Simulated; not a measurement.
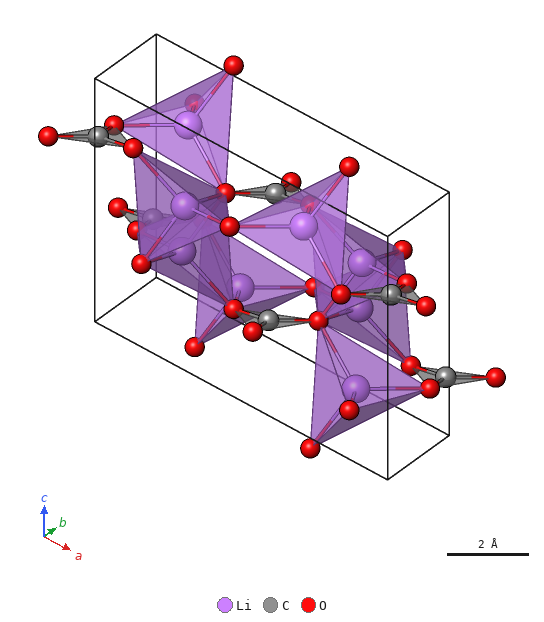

Fig. 1: The input geometry (polyhedral view of the cell 2 times as large as that of the calculation, set on its symmetry axes, seen slightly off an axis; polyhedra are completed across the faces of the cell).

**Field-gradient calculation, with input and output: Li2CO3**

The run: field-gradient calculation of Li2CO3 (C2/c, 12 atoms in the cell). Method and program: DFT, PBE, plane waves, PAW, no spin polarisation.

The structure derives from an entry of the Crystallography Open Database. Figures and captions count atoms from 1; the log counts them from 0 in places.

**Input file**
```yaml
crystal:
  lattice:
    - [4.195, -2.5, 0.0]
    - [4.195, 2.5, 0.0]
    - [-2.57525, 0.0, 5.65086]
  atoms:
    - { symbol: Li, position: [0.753, 0.653, 0.34] }
    - { symbol: Li, position: [0.347, 0.247, 0.16] }
    - { symbol: Li, position: [0.247, 0.347, 0.66] }
    - { symbol: Li, position: [0.653, 0.753, 0.84] }
    - { symbol: C, position: [0.943, 0.057, 0.75] }
    - { symbol: C, position: [0.057, 0.943, 0.25] }
    - { symbol: O, position: [0.212, 0.078, 0.82] }
    - { symbol: O, position: [0.922, 0.788, 0.68] }
    - { symbol: O, position: [0.788, 0.922, 0.18] }
    - { symbol: O, position: [0.078, 0.212, 0.32] }
    - { symbol: O, position: [0.687, 0.313, 0.75] }
    - { symbol: O, position: [0.313, 0.687, 0.25] }
kpoints:
  mp_grid: { grid: [5, 5, 4] }
scf:
  occupations: { method: fermi_dirac, width: 0.02 }
  mixing: { algorithm: msr1, beta: 0.1 }
  algorithm: density_mixing
hamiltonian:
  xc: pbe
  pseudopotentials: { kind: paw }
output:
  forces: true
  stress: true
  populations: true
  efg:
    quadrupole_moments_barn: { Li: -0.0401, O: -0.02558 }
    contact_densities: true
```

Launch command:
```bash
dft run input.yaml --threads 1 --pin off --max-ram 2560MiB --backend cpu --events-out ev --progress --plain --runs-dir out
```

**The program's output**
```
Engine: dft, aarch64-unknown-linux-gnu
Pseudopotentials: kind: paw
Pseudopotential: Li, paw, valence charge 3, recommended cutoff 420 eV (normal), Li.paw
Pseudopotential: C, paw, valence charge 4, recommended cutoff 420 eV (normal), C.paw
Pseudopotential: O, paw, valence charge 6, recommended cutoff 420 eV (normal), O.paw
Functional definition: PBE
  parameter kappa = 0.804
  parameter beta = 0.06672455060314922
  exchange = pbe_x(kappa = kappa, mu = beta*pi^2/3)
  correlation = pbe_c(beta = beta)
Crystal: 12 atoms, lattice volume = 118.527 Å³
Basis set: ecut = 420 eV, 2329 PW (Γ), exchange–correlation on 72×72×90 points (8 copies of the dense FFT grid, shifted against one another)
Bands: 40, of which v1, the nominal top of the filled ones, is band 28 counted from 1 (27 counted from 0)
Symmetry: 4 space group operations
Space group: C2/c (ITA 15), of the structure as read, at distance tolerance 4.9e-5 Å
k-points: 33 of 100
Non-local potential: Li, projectors of the file, l = 0: 3, l = 1: 2, l = 2: 1
Non-local potential: C, projectors of the file, l = 0: 2, l = 1: 2, l = 2: 1
Non-local potential: O, projectors of the file, l = 0: 2, l = 1: 2, l = 2: 1
PAW form: soft (Blöchl's): semilocal exchange-correlation on the pseudo side does not see the compensation charge
PAW one-centre angular grid: Li, 110 points (default); XC on 64 Gauss nodes
PAW one-centre angular grid: C, 110 points (default); XC on 64 Gauss nodes
PAW one-centre angular grid: O, 110 points (default); XC on 64 Gauss nodes
Initial density: superposition of atomic densities (neutral atoms: chi_scale 0, normalization atom), corrected by the library's trained network
Initial wavefunctions: pseudopotential atomic-orbital guess
Functional: x = pbe(κ = 0.804, μ = 0.2195149727645171), c = pbe(β = 0.06672455060314922)
SCF iter   1: F=—  HF=-4733.225945 eV  |F-HF|=—  |Δ(HF+E_count)|=         —  Δρ=1.39e-3  dr2=7.05e-4  ethr=1.77e-3  ⟨swp⟩=6.5  Hψ=6000  notcnv=0  defer=14
preconditioner: auto → Resta (q_TF=auto, 2.408 Å⁻¹)  ε∞=2.9  [insulator: Δε(μ)=5.303 eV  Ē_g=17.301 eV  σ=0.020 eV  W_gap=1.00  n_scr=28 (ndim 8)  ℏωp=23.6 eV  f_vac=0.081  D(μ)=0.00/eV (n_scr^D=0)  ε∞_Penn≈2.9]
SCF iter   2: F=—  HF=-4733.225402 eV  |F-HF|=—  |Δ(HF+E_count)|=   5.43e-4  Δρ=1.25e-3  dr2=5.28e-4  ethr=1.26e-6  ⟨swp⟩=3.0  Hψ=2452  notcnv=0  defer=138
SCF iter   3: F=—  HF=-4733.228005 eV  |F-HF|=—  |Δ(HF+E_count)|=   2.60e-3  Δρ=5.19e-4  dr2=1.62e-4  ethr=9.43e-7  ⟨swp⟩=2.0  Hψ=1946  notcnv=0  defer=138
SCF iter   4: F=—  HF=-4733.228322 eV  |F-HF|=—  |Δ(HF+E_count)|=   3.17e-4  Δρ=3.39e-4  dr2=5.91e-5  ethr=2.89e-7  ⟨swp⟩=2.8  Hψ=2088  notcnv=0  defer=138
SCF iter   5: F=—  HF=-4733.228319 eV  |F-HF|=—  |Δ(HF+E_count)|=   2.70e-6  Δρ=2.36e-4  dr2=2.76e-5  ethr=1.06e-7  ⟨swp⟩=1.0  Hψ=1138  notcnv=0  defer=138
SCF iter   6: F=—  HF=-4733.228322 eV  |F-HF|=—  |Δ(HF+E_count)|=   2.27e-6  Δρ=9.30e-5  dr2=5.00e-6  ethr=4.93e-8  ⟨swp⟩=2.9  Hψ=1974  notcnv=0  defer=138
SCF iter   7: F=—  HF=-4733.228321 eV  |F-HF|=—  |Δ(HF+E_count)|=   2.99e-7  Δρ=2.18e-5  dr2=3.18e-7  ethr=8.92e-9  ⟨swp⟩=2.0  Hψ=1643  notcnv=0  defer=138
SCF iter   8: F=-4733.228322 eV  HF=-4733.228322 eV  |F-HF|=9.03e-9  |Δ(HF+E_count)|=   6.93e-8  Δρ=1.18e-5  dr2=5.81e-8  ethr=1.79e-10  ⟨swp⟩=11.1  Hψ=6056  notcnv=0
SCF 1 converged in 8 iterations: F = -4733.228322 eV  dr2 = 5.81e-8
  greatest PAW one-centre occupation: 1.000 electrons in one spin orbital (limit 2), on the Li atom at site 3 (counted from 0), in its partial waves of l = 0
```

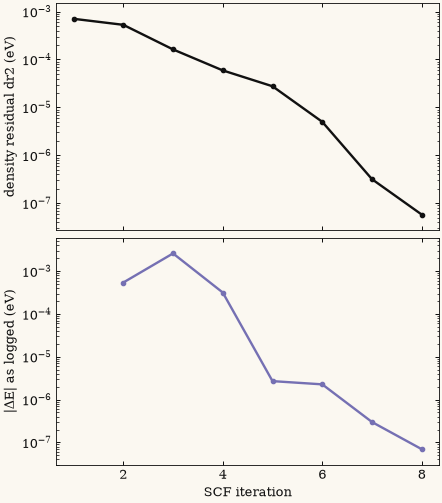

Fig. 2: Convergence of the self-consistent field: density residual dr2 and size of the energy change against the SCF iteration. The residual falls at every step.

```
SCF converged after 8 iterations
Free energy (F): -4733.228322 eV
Harris-Foulkes:  -4733.228322 eV  (|F-HF|=9.03e-9)
Internal energy: -4733.228322 eV  (E = F + TS)
E sigma→0 (E₀):  -4733.228322 eV
Fermi energy:    5.054046 eV
--- Per-component energies (eV) ---
  E_band       = -575.500663
  E_kinetic    = 1334.486451
  E_local      = -3546.808299  (includes V_loc(G=0)·N_el)
  E_nonlocal   = 212.354647
  E_hartree    = 1224.311702
  E_xc         = -583.025669
  E_vxc        = -740.667932  (∫ρ·V_xc dr)
  E_paw        = -1235.361778  (= ΣΔE_a)
  E_vpaw       = -283.506395  (= ΣTr[D̂ρ^β])
  E_aug_tail   = 0.015090  (compensation charges beyond the density's cutoff)
  E_ewald      = -2139.200464
  E_smearing   = -0.000000  (= −TS)
  E_closure    = 0.000000  (closes the sum)
  Σ components = -4733.228322   (vs F -4733.228322, Δ=0.00e0)
--- Forces (eV/Å), atoms counted from 1 ---
  atom   1  Li    -0.21326201     0.11429445    -0.15978342
  atom   2  Li     0.21326201     0.11429445     0.15978342
  atom   3  Li     0.21326201    -0.11429445     0.15978342
  atom   4  Li    -0.21326201    -0.11429445    -0.15978342
  atom   5  C      0.00000000     1.57277475     0.00000000
  atom   6  C      0.00000000    -1.57277475    -0.00000000
  atom   7  O      1.46004768    -1.10196749     0.39971259
  atom   8  O     -1.46004768    -1.10196749    -0.39971259
  atom   9  O     -1.46004768     1.10196749    -0.39971259
  atom  10  O      1.46004768     1.10196749     0.39971259
  atom  11  O      0.00000000     0.90932476    -0.00000000
  atom  12  O      0.00000000    -0.90932476     0.00000000
  max |Σ_I F_I| component: 1.11e-16 eV/Å
--- Stress (GPa, compression-positive) ---
        7.294633      -0.000000       3.088410
       -0.000000       6.131805      -0.000000
        3.088403      -0.000000       3.169453
  P = ⅓ Tr σ = 5.5320 GPa (55.320 kbar)
--- PAW observables at the nuclei: V_zz in 10²¹ V/m², potentials from the cell's mean, atoms counted from 1 ---
  atom   1  Li V_zz =    -0.061781   η = 0.7212   by run symmetry: allowed   C_q = +0.0599 MHz
            electrostatic potential = -166.459765 V   contact ρ = 94.554619 e/Å³
  atom   2  Li V_zz =    -0.061781   η = 0.7212   by run symmetry: allowed   C_q = +0.0599 MHz
            electrostatic potential = -166.459765 V   contact ρ = 94.554619 e/Å³
  atom   3  Li V_zz =    -0.061781   η = 0.7212   by run symmetry: allowed   C_q = +0.0599 MHz
            electrostatic potential = -166.459765 V   contact ρ = 94.554619 e/Å³
  atom   4  Li V_zz =    -0.061781   η = 0.7212   by run symmetry: allowed   C_q = +0.0599 MHz
            electrostatic potential = -166.459765 V   contact ρ = 94.554619 e/Å³
  atom   5  C  V_zz =    +2.737105   η = 0.0778   by run symmetry: allowed
            electrostatic potential = -406.639749 V   contact ρ = 867.282962 e/Å³
  atom   6  C  V_zz =    +2.737105   η = 0.0778   by run symmetry: allowed
            electrostatic potential = -406.639749 V   contact ρ = 867.282962 e/Å³
  atom   7  O  V_zz =   +11.708599   η = 0.9680   by run symmetry: allowed   C_q = -7.2420 MHz
            electrostatic potential = -617.680359 V   contact ρ = 2155.128269 e/Å³
  atom   8  O  V_zz =   +11.708599   η = 0.9680   by run symmetry: allowed   C_q = -7.2420 MHz
            electrostatic potential = -617.680359 V   contact ρ = 2155.128269 e/Å³
  atom   9  O  V_zz =   +11.708599   η = 0.9680   by run symmetry: allowed   C_q = -7.2420 MHz
            electrostatic potential = -617.680359 V   contact ρ = 2155.128269 e/Å³
  atom  10  O  V_zz =   +11.708599   η = 0.9680   by run symmetry: allowed   C_q = -7.2420 MHz
            electrostatic potential = -617.680359 V   contact ρ = 2155.128269 e/Å³
  atom  11  O  V_zz =   -11.752946   η = 0.9864   by run symmetry: allowed   C_q = +7.2695 MHz
            electrostatic potential = -618.009010 V   contact ρ = 2155.748560 e/Å³
  atom  12  O  V_zz =   -11.752946   η = 0.9864   by run symmetry: allowed   C_q = +7.2695 MHz
            electrostatic potential = -618.009010 V   contact ρ = 2155.748560 e/Å³
--- Band table (eV; the first three rows and the last of 33) ---
  k-point 0: bands = ["-40.4867", "-40.4656", "-40.4639", "-40.4561", "-19.5313", "-19.3148", "-16.3654", "-16.3429", "-15.9032", "-15.8914", "-5.6005", "-5.0698", "-4.3841", "-3.9932", "-3.5902", "-3.5643", "-3.5437", "-2.4153", "0.0811", "0.3083", "0.4509", "0.8961", "0.9175", "0.9314", "1.1140", "1.1388", "1.9089", "2.2761", "7.6981", "8.0694", "9.0606", "12.1431", "12.2672", "12.7244", "12.9222", "12.9887", "13.0792", "13.2781", "14.2742", "15.5279"]
  k-point 1: bands = ["-40.4845", "-40.4716", "-40.4599", "-40.4563", "-19.5007", "-19.3477", "-16.3622", "-16.3463", "-15.9012", "-15.8928", "-5.5400", "-5.1813", "-4.1884", "-3.8481", "-3.6565", "-3.5765", "-3.5509", "-2.7015", "0.1615", "0.3962", "0.4630", "0.7733", "0.8912", "0.9062", "1.1084", "1.1342", "1.9494", "2.2079", "7.8681", "8.4184", "8.9643", "11.1127", "12.5292", "12.7696", "12.8351", "13.4283", "13.4470", "13.6257", "14.0640", "15.6630"]
  k-point 2: bands = ["-40.4788", "-40.4788", "-40.4573", "-40.4573", "-19.4254", "-19.4254", "-16.3543", "-16.3543", "-15.8967", "-15.8967", "-5.3796", "-5.3796", "-3.8848", "-3.8848", "-3.5770", "-3.5770", "-3.3202", "-3.3202", "0.3623", "0.3623", "0.5780", "0.5780", "0.8566", "0.8566", "1.1181", "1.1181", "2.0650", "2.0650", "8.2742", "8.2742", "9.7863", "9.7863", "12.5861", "12.5861", "13.2827", "13.2827", "13.9745", "13.9745", "14.6372", "14.6372"]
  k-point 32: bands = ["-40.4762", "-40.4762", "-40.4598", "-40.4598", "-19.4011", "-19.4011", "-16.3898", "-16.3898", "-15.9366", "-15.9366", "-5.2014", "-5.2014", "-3.6696", "-3.6696", "-3.5533", "-3.5533", "-3.2996", "-3.2996", "-0.0640", "-0.0640", "0.3796", "0.3796", "0.6741", "0.6741", "1.2699", "1.2699", "2.2516", "2.2516", "8.1708", "8.1708", "10.4832", "10.4832", "11.7314", "11.7314", "12.6380", "12.6380", "14.0793", "14.0793", "15.3626", "15.3626"]
--- Löwdin populations: 12 sites ---
  site symbol       q [e]
     0     Li      2.2341
     1     Li      2.2341
     2     Li      2.2341
     3     Li      2.2341
     4      C      3.3083
     5      C      3.3083
     6      O      6.6619
     7      O      6.6619
     8      O      6.6619
     9      O      6.6619
    10      O      6.6293
    11      O      6.6293
  spilling = 0.009655 (of n_electrons = 56.000000)
```

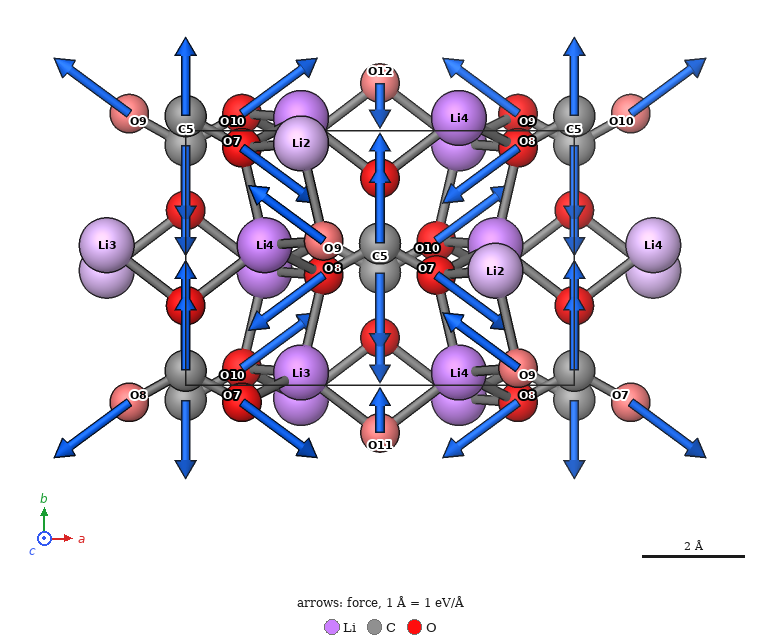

Fig. 3: Forces on the atoms as blue arrows (ball-and-stick view of the cell 2 times as large as that of the calculation, set on its symmetry axes, along the c axis; neighbours outside the cell are drawn fainter; atoms are numbered from 1 in the order of the input). The largest act on O7, O8, O9, O10 (1.87 eV/Å); C5, C6 (1.57 eV/Å); O11, O12 (0.91 eV/Å). The geometry is not a stationary point of this energy.

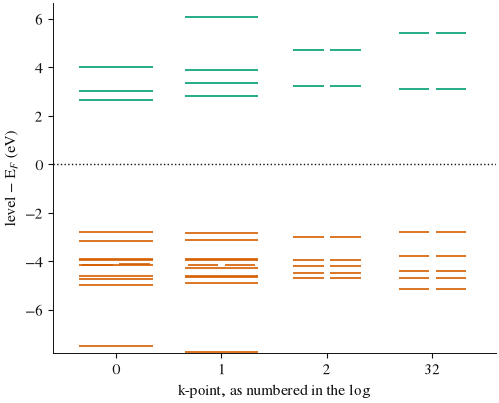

Fig. 4: Kohn–Sham levels near the Fermi level (dotted) at the few k-points that the log prints; levels within 0.02 eV of each other stand side by side. Among these points the highest filled and lowest empty levels are 5.42 eV apart; the gap on the full mesh, 5.30 eV, has an edge at a point that isn't printed.

**Key numbers**

| quantity | value |
| --- | --- |
| outcome | converged |
| space group (tolerance 0.01 Å) | C2/c (15) |
| electrons treated | 56 |
| free energy | −4733.2283 eV |
| Fermi energy | 5.054 eV |
| gap on the k-point mesh | 5.30 eV |
| pressure | 5.53 GPa |
| field gradient V_zz (10²¹ V/m²) | Li −0.0618, Li −0.0618, Li −0.0618, Li −0.0618, C 2.74, C 2.74, O 11.71, O 11.71 (the first 8 of 12 sites) |
| largest force (length of the vector) | 1.872 eV/Å |
| hardware | 1 thread of Arm Neoverse V2, 24 GiB of memory available, shared host |
| wall time | 11 s |
| peak memory | 0.44 GiB |

Settings chosen away from the usual ones: scf.mixing.algorithm = "msr1", scf.mixing.beta = 0.1, scf.algorithm = "density_mixing".
